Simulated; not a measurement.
# Energies of collinear orders in GdIn

GdIn, tetragonal, space group P4/mmm (No. 123), a = 3.830 Å and c = 3.640 Å. Several collinear patterns were run to self-consistency, and a Heisenberg model was made from the exchange couplings of one of them. Level: PBEsol+U, with U = 6 eV on Gd f.

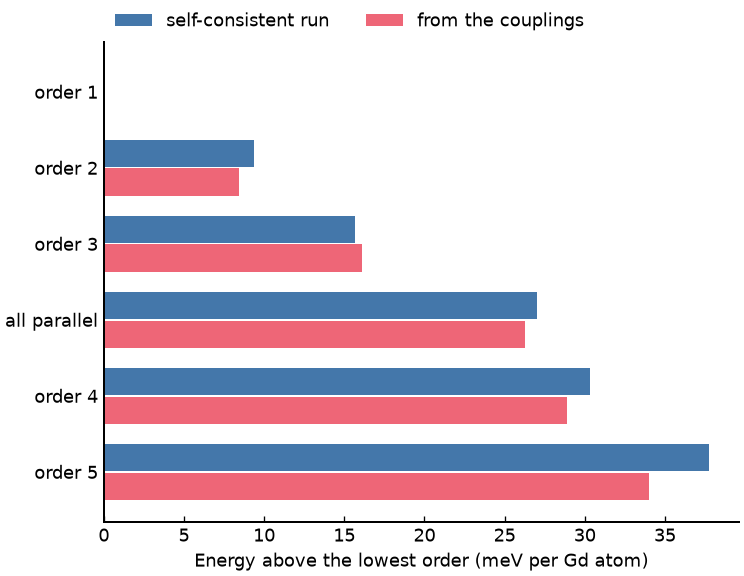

The table tells how many Gd neighbours at a given distance are antiparallel, for the strongest couplings that tell these orders apart (J in meV). Turning one neighbour from parallel to antiparallel adds 2J to the energy per atom. Other couplings, not listed, change the energies by up to 3.74 meV.

| order | of 2 at 3.64 Å (J = 3.86) | of 4 at 3.83 Å (J = 1.58) | of 8 at 5.28 Å (J = −1.13) | of 4 at 5.42 Å (J = −0.87) | of 8 at 6.53 Å (J = −0.86) | self-consistent (meV) | from couplings (meV) |
| --- | --- | --- | --- | --- | --- | --- | --- |
| order 1 | 0 | 2 | 4 | 4 | 8 | 0.00 | 0.00 |
| order 2 | 2 | 0 | 8 | 0 | 8 | 9.34 | 8.45 |
| order 3 | 0 | 4 | 8 | 0 | 0 | 15.7 | 16.1 |
| all parallel | 0 | 0 | 0 | 0 | 0 | 27.0 | 26.2 |
| order 4 | 2 | 2 | 4 | 4 | 0 | 30.4 | 28.9 |
| order 5 | 2 | 4 | 0 | 0 | 8 | 37.7 | 34.0 |

Of the six collinear orders, order 1 is lowest, 9.34 meV under order 2. Order 5 costs the most, 37.7 meV. Other patterns weren't tried. The couplings were taken from small rotations of the moments in the lowest state alone, yet they place the other orders to within 3.73 meV. Whether the real crystal orders in this way isn't compared here.

Unless a measurement is named, the values are calculated.

Measured cost of the runs behind these results (PBEsol+U, spin-polarised, GdIn, cutoff 420 eV), all on 4 threads of Arm Neoverse V1, shared host:

| run | atoms | k-mesh | runs | wall time |
| --- | --- | --- | --- | --- |
| SCF | 2 | 10×10×10 | 1 | 11 s |
| SCF | 4 | 10×5×10 | 2 | 13 to 18 s each |
| SCF | 4 | 5×10×10 | 2 | 9.2 to 9.6 s each |
| SCF | 4 | 10×10×5 | 1 | 7.5 s |
| SCF, exchange couplings and bands, from a saved state | 4 | 10×5×10 | 1 | 17 min |

Each time is that of one step. Some steps read the files of earlier runs, which need not all be listed here.
